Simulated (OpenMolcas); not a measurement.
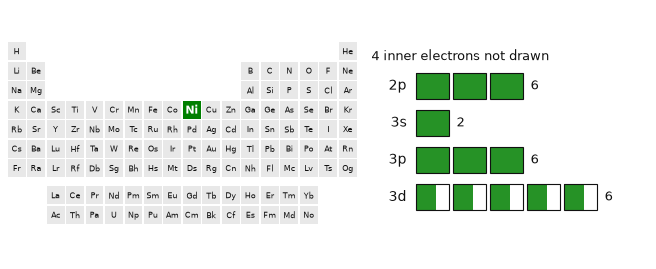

*Left, the place of nickel in the periodic table; right, the outer shells of the leading configuration of the lowest level: a box for each of the 2l + 1 orbitals, shaded by the share of the shell that is filled, with the electron count at the right.*

# Multiconfigurational calculation for Ni⁴⁺ (part 1 of 2)

- system: Ni⁴⁺, among 5 point charges of −2.6 e at 1.73 Å, trigonal bipyramid (D3h), axial distortion 0.92, whose field is part of the energies.
- method: state-averaged CASSCF, active space 6 electrons in the shell 3d, basis ANO-RCC-VTZP, DKH2 scalar Hamiltonian, spin-orbit coupling by RASSI with atomic mean-field integrals (OpenMolcas)

## The input
```
&GATEWAY
Coord
1

Ni 0.0 0.0 0.0
Basis=ANO-RCC-VTZP
Group=NoSym
NoMove
AngMom=0.0 0.0 0.0
AMFI
XField
5 Angstrom 0
1.730000 0.000000 0.000000 -2.600000
-0.865000 1.498224 0.000000 -2.600000
-0.865000 -1.498224 0.000000 -2.600000
0.000000 0.000000 1.591600 -2.600000
0.000000 0.000000 -1.591600 -2.600000
&SEWARD
&RASSCF
FileOrb=start.orb
Symmetry=1
Spin=5
nActEl=6 0 0
Inactive=9
Ras2=5
CIRoot=5 5 1
SDav=5
CIMx=300
Iter=120 100
PrWF=0.3
OrbListing=Nothing
MaxOrb=0
>>> COPY $Project.JobIph JOB001
&RASSCF
FileOrb=start.orb
Symmetry=1
Spin=3
nActEl=6 0 0
Inactive=9
Ras2=5
CIRoot=45 45 1
SDav=45
CIMx=300
Iter=120 100
PrWF=0.3
OrbListing=Nothing
MaxOrb=0
>>> COPY $Project.JobIph JOB002
&RASSCF
FileOrb=start.orb
Symmetry=1
Spin=1
nActEl=6 0 0
Inactive=9
Ras2=5
CIRoot=50 50 1
SDav=50
CIMx=300
Iter=120 100
PrWF=0.3
OrbListing=Nothing
MaxOrb=0
>>> COPY $Project.JobIph JOB003
&RASSI
NrOfJobIphs=3 5 45 50
1 2 3 4 5
1 2 3 4 5 6 7 8 9 10 11 12 13 14 15 16 17 18 19 20 21 22 23 24 25 26 27
28 29 30 31 32 33 34 35 36 37 38 39 40 41 42 43 44 45
1 2 3 4 5 6 7 8 9 10 11 12 13 14 15 16 17 18 19 20 21 22 23 24 25 26 27
28 29 30 31 32 33 34 35 36 37 38 39 40 41 42 43 44 45 46 47 48 49 50
IphNames
JOB001
JOB002
JOB003
EJob
SpinOrbit
DIPRint=1.0
SOCoupling=1000.0
Subsets=2
Property=9
'ANGMOM' 1 'ANGMOM' 2 'ANGMOM' 3 'MLTPL  1' 1 'MLTPL  1' 2 'MLTPL  1' 3
'AMFI' 1 'AMFI' 2 'AMFI' 3
SOProperty=3
'ANGMOM' 1 'ANGMOM' 2 'ANGMOM' 3
```

The file start.orb holds starting orbitals from an earlier step. A driver script formed the levels outside the program, from RASSI's spin-orbit matrix and the active-space energies, averaged over the components of each term or state.

Hardware: 1 thread of Arm Neoverse V1, 24 GiB of memory available, shared host.

Command:
```bash
OMP_NUM_THREADS=1 MOLCAS_MEM=1689 MOLCAS_PROJECT=a pymolcas a.inp > a.log  # once for each step of the input, in one work folder
```

## Output (extracts)
```
--- SEWARD ---
Basis set label: NI.ANO-RCC...6S5P3D2F1G.

      Electronic valence basis set:
      ------------------
      Associated Effective Charge  28.000000 au
      Associated Actual Charge     28.000000 au
      Nuclear Model: Point charge

      Shell  nPrim  nBasis  Cartesian Spherical Contaminant
         s      21       6        X
         p      15       5        X
         d      10       3                 X
         f       6       2                 X
         g       4       1                 X
                  Relativistic Douglas-Kroll-Hess integrals:
                    - DKH order of Hamiltonian: 2
                    - DKH order of Properties : 0
                  Atomic mean-field integrals
--- RASSCF ---
Wave function specifications:
      -----------------------------

      Number of closed shell electrons          18
      Number of electrons in active shells       6
      Max number of holes in RAS1 space          0
      Max nr of electrons in RAS3 space          0
      Number of inactive orbitals                9
      Number of active orbitals                  5
      Number of secondary orbitals              45
      Spin quantum number                      2.0
      State symmetry                             1
Orbital specifications:
      -----------------------

      Symmetry species                           1
                                                 a
      Frozen orbitals                            0
      Inactive orbitals                          9
      Active orbitals                            5
      RAS1 orbitals                              0
      RAS2 orbitals                              5
      RAS3 orbitals                              0
      Secondary orbitals                        45
      Deleted orbitals                           0
      Number of basis functions                 59
      Number of CSFs                             5
      Number of root(s) required                 5
      Iter CI   SX   CI       RASSCF       Energy    max ROT     max BLB   max BLB  Level Ln srch  Step   QN
          iter iter root      energy       change     param      element    value   shift minimum  type update
 Nr of preliminary CI iterations:   1
      Total energies have been shifted. Add                -1000.00 au
        1   1   11    0  -530.60281011    0.00E+00  -2.22E-01*  12  29 1  9.39E-01*  0.00   0.00    SX    NO
        2   1   14    0  -531.43465781   -8.32E-01*  4.61E-02    8  22 1  4.16E-01*  0.46   0.00    SX    NO
        3   1   14    0  -531.51968781   -8.50E-02* -2.77E-02    9  23 1 -1.17E-01*  0.25   0.00    SX    NO
        4   1   13    0  -531.52926027   -9.57E-03* -9.96E-03    8  22 1  6.98E-02*  0.35   0.00    SX    NO
        5   1   13    0  -531.53148055   -2.22E-03* -3.30E-03    9  23 1 -3.05E-02*  0.30   0.68    QN   YES
        6   1   10    0  -531.53209761   -6.17E-04* -4.58E-04    3  21 1  2.75E-04*  0.32   1.01    QN   YES
        7   1    9    0  -531.53209794   -3.31E-07*  7.70E-05   12  17 1  9.66E-05   0.32   1.20    QN   YES
        8   1    5    0  -531.53209796   -2.17E-08*  5.72E-06    5  23 1 -1.05E-05   0.32   1.04    QN   YES
        9   1    4    0  -531.53209796   -2.15E-10   5.59E-07    9  23 1 -1.66E-06   0.32   1.10    QN   YES
      Convergence after  9 iterations
       10   1    4    0  -531.53209796   -1.14E-12   5.59E-07    6  17 1  2.95E-07   0.32   1.10    QN   YES
      Natural orbitals and occupation numbers for root  1
      sym 1:   2.000000   1.000000   1.000000   1.000000   1.000000
      Natural orbitals and occupation numbers for root  2
      sym 1:   1.000000   1.000000   1.000000   1.000000   2.000000
      Natural orbitals and occupation numbers for root  3
      sym 1:   1.000000   2.000000   1.000000   1.000000   1.000000
::    RASSCF root number  1 Total energy:  -1531.54934375
::    RASSCF root number  2 Total energy:  -1531.54934375
::    RASSCF root number  3 Total energy:  -1531.53099989
::    RASSCF root number  4 Total energy:  -1531.53099989
::    RASSCF root number  5 Total energy:  -1531.49980254
--- RASSCF ---
Wave function specifications:
      -----------------------------

      Number of closed shell electrons          18
      Number of electrons in active shells       6
      Max number of holes in RAS1 space          0
      Max nr of electrons in RAS3 space          0
      Number of inactive orbitals                9
      Number of active orbitals                  5
      Number of secondary orbitals              45
      Spin quantum number                      1.0
      State symmetry                             1
Orbital specifications:
      -----------------------

      Symmetry species                           1
                                                 a
      Frozen orbitals                            0
      Inactive orbitals                          9
      Active orbitals                            5
      RAS1 orbitals                              0
      RAS2 orbitals                              5
      RAS3 orbitals                              0
      Secondary orbitals                        45
      Deleted orbitals                           0
      Number of basis functions                 59
      Number of CSFs                            45
      Number of root(s) required                45
      Iter CI   SX   CI       RASSCF       Energy    max ROT     max BLB   max BLB  Level Ln srch  Step   QN
          iter iter root      energy       change     param      element    value   shift minimum  type update
 Nr of preliminary CI iterations:   1
      Total energies have been shifted. Add                -1000.00 au
        1   1   13    0  -531.32850543    0.00E+00  -7.20E-03   12  29 1 -2.06E-02*  0.31   0.00    SX    NO
        2   1   11    0  -531.32912470   -6.19E-04* -1.03E-03    7  22 1 -1.40E-02*  0.29   0.00    SX    NO
        3   1   11    0  -531.32918604   -6.13E-05*  8.80E-04    8  21 1  4.01E-03*  0.30   0.00    SX    NO
        4   1   10    0  -531.32919831   -1.23E-05* -3.69E-04    9  23 1 -2.56E-03*  0.29   0.00    SX    NO
        5   1    9    0  -531.32920116   -2.86E-06* -1.30E-04    7  22 1  1.14E-03*  0.30   0.67    QN   YES
        6   1    7    0  -531.32920208   -9.13E-07* -9.28E-06    9  23 1 -1.63E-05   0.30   1.00    QN   YES
        7   1    4    0  -531.32920208   -3.94E-10   3.44E-06    9  23 1 -4.43E-06   0.30   1.34    QN   YES
      Convergence after  7 iterations
        8   1    4    0  -531.32920208   -2.82E-11   3.44E-06    6  17 1 -3.73E-07   0.30   1.34    QN   YES
      Natural orbitals and occupation numbers for root  1
      sym 1:   1.171014   1.719176   0.219619   1.719176   1.171014
      Natural orbitals and occupation numbers for root  2
      sym 1:   1.427097   1.417928   0.309950   1.417928   1.427096
      Natural orbitals and occupation numbers for root  3
      sym 1:   1.427457   1.417659   0.309767   1.417660   1.427457
::    RASSCF root number  1 Total energy:  -1531.42108677
::    RASSCF root number  2 Total energy:  -1531.41765608
::    RASSCF root number  3 Total energy:  -1531.41759287
::    RASSCF root number  4 Total energy:  -1531.41588085
::    RASSCF root number  5 Total energy:  -1531.41588085
::    RASSCF root number  6 Total energy:  -1531.40767473
::    RASSCF root number  7 Total energy:  -1531.40767473
::    RASSCF root number  8 Total energy:  -1531.40208052
::    RASSCF root number  9 Total energy:  -1531.40208052
::    RASSCF root number 10 Total energy:  -1531.39931919
::    RASSCF root number 11 Total energy:  -1531.39931859
::    RASSCF root number 12 Total energy:  -1531.39931859
::    RASSCF root number 13 Total energy:  -1531.38796755
::    RASSCF root number 14 Total energy:  -1531.38796755
::    RASSCF root number 15 Total energy:  -1531.38074959
::    RASSCF root number 16 Total energy:  -1531.38074959
::    RASSCF root number 17 Total energy:  -1531.38029630
::    RASSCF root number 18 Total energy:  -1531.38029630
::    RASSCF root number 19 Total energy:  -1531.37150228
::    RASSCF root number 20 Total energy:  -1531.37143332
::    RASSCF root number 21 Total energy:  -1531.36867259
::    RASSCF root number 22 Total energy:  -1531.36733931
::    RASSCF root number 23 Total energy:  -1531.36733931
::    RASSCF root number 24 Total energy:  -1531.36732141
::    RASSCF root number 25 Total energy:  -1531.36721798
::    RASSCF root number 26 Total energy:  -1531.36583502
::    RASSCF root number 27 Total energy:  -1531.35980489
::    RASSCF root number 28 Total energy:  -1531.35980489
::    RASSCF root number 29 Total energy:  -1531.34792876
::    RASSCF root number 30 Total energy:  -1531.34792876
--- RASSCF ---
Wave function specifications:
      -----------------------------

      Number of closed shell electrons          18
      Number of electrons in active shells       6
      Max number of holes in RAS1 space          0
      Max nr of electrons in RAS3 space          0
      Number of inactive orbitals                9
      Number of active orbitals                  5
      Number of secondary orbitals              45
      Spin quantum number                      0.0
      State symmetry                             1
Orbital specifications:
      -----------------------

      Symmetry species                           1
                                                 a
      Frozen orbitals                            0
      Inactive orbitals                          9
      Active orbitals                            5
      RAS1 orbitals                              0
      RAS2 orbitals                              5
      RAS3 orbitals                              0
      Secondary orbitals                        45
      Deleted orbitals                           0
      Number of basis functions                 59
      Number of CSFs                            50
      Number of root(s) required                50
      Iter CI   SX   CI       RASSCF       Energy    max ROT     max BLB   max BLB  Level Ln srch  Step   QN
          iter iter root      energy       change     param      element    value   shift minimum  type update
 Nr of preliminary CI iterations:   1
      Total energies have been shifted. Add                -1000.00 au
        1   1   13    0  -531.22810607    0.00E+00  -3.37E-03   10  27 1 -9.37E-03*  0.28   0.00    SX    NO
        2   1   11    0  -531.22826481   -1.59E-04* -5.21E-04    8  21 1 -7.13E-03*  0.27   0.00    SX    NO
        3   1   11    0  -531.22828113   -1.63E-05* -4.84E-04    7  22 1  2.16E-03*  0.28   0.00    SX    NO
        4   1   10    0  -531.22828456   -3.43E-06* -1.90E-04    9  23 1 -1.38E-03*  0.28   0.00    SX    NO
        5   1    9    0  -531.22828540   -8.40E-07* -6.68E-05    8  21 1  6.37E-04*  0.28   0.67    QN   YES
        6   1    6    0  -531.22828568   -2.85E-07* -1.41E-05    9  23 1 -8.61E-06   0.28   1.00    QN   YES
        7   1    5    0  -531.22828568   -2.38E-10  -6.61E-06    9  23 1 -2.63E-06   0.28   1.47    QN   YES
      Convergence after  7 iterations
        8   1    5    0  -531.22828568   -2.66E-11  -6.61E-06    7  22 1  3.92E-07   0.28   1.47    QN   YES
      Natural orbitals and occupation numbers for root  1
      sym 1:   1.006693   1.948848   0.089031   1.948732   1.006696
      Natural orbitals and occupation numbers for root  2
      sym 1:   1.006697   1.948732   0.089031   1.948848   1.006692
      Natural orbitals and occupation numbers for root  3
      sym 1:   1.341106   1.461993   0.393798   1.341110   1.461993
::    RASSCF root number  1 Total energy:  -1531.35443707
::    RASSCF root number  2 Total energy:  -1531.35443707
::    RASSCF root number  3 Total energy:  -1531.35413570
::    RASSCF root number  4 Total energy:  -1531.35027302
::    RASSCF root number  5 Total energy:  -1531.35027302
::    RASSCF root number  6 Total energy:  -1531.34848548
::    RASSCF root number  7 Total energy:  -1531.34841822
::    RASSCF root number  8 Total energy:  -1531.34519945
::    RASSCF root number  9 Total energy:  -1531.34519945
::    RASSCF root number 10 Total energy:  -1531.33228232
::    RASSCF root number 11 Total energy:  -1531.33228232
::    RASSCF root number 12 Total energy:  -1531.33201177
::    RASSCF root number 13 Total energy:  -1531.33201177
::    RASSCF root number 14 Total energy:  -1531.32060013
::    RASSCF root number 15 Total energy:  -1531.31974158
::    RASSCF root number 16 Total energy:  -1531.31974158
::    RASSCF root number 17 Total energy:  -1531.31724411
::    RASSCF root number 18 Total energy:  -1531.31724411
::    RASSCF root number 19 Total energy:  -1531.31203782
::    RASSCF root number 20 Total energy:  -1531.31197985
::    RASSCF root number 21 Total energy:  -1531.30225071
::    RASSCF root number 22 Total energy:  -1531.30225001
::    RASSCF root number 23 Total energy:  -1531.29579687
::    RASSCF root number 24 Total energy:  -1531.28670774
::    RASSCF root number 25 Total energy:  -1531.28670774
::    RASSCF root number 26 Total energy:  -1531.26701065
::    RASSCF root number 27 Total energy:  -1531.26701065
::    RASSCF root number 28 Total energy:  -1531.25589672
::    RASSCF root number 29 Total energy:  -1531.24766167
::    RASSCF root number 30 Total energy:  -1531.23721078
```

(Continued in part 2.) Outcome of the run: converged.

The OpenMolcas run behind this took 26 s of wall time on one thread of Arm Neoverse V1. The machine was shared, so the time is rough.
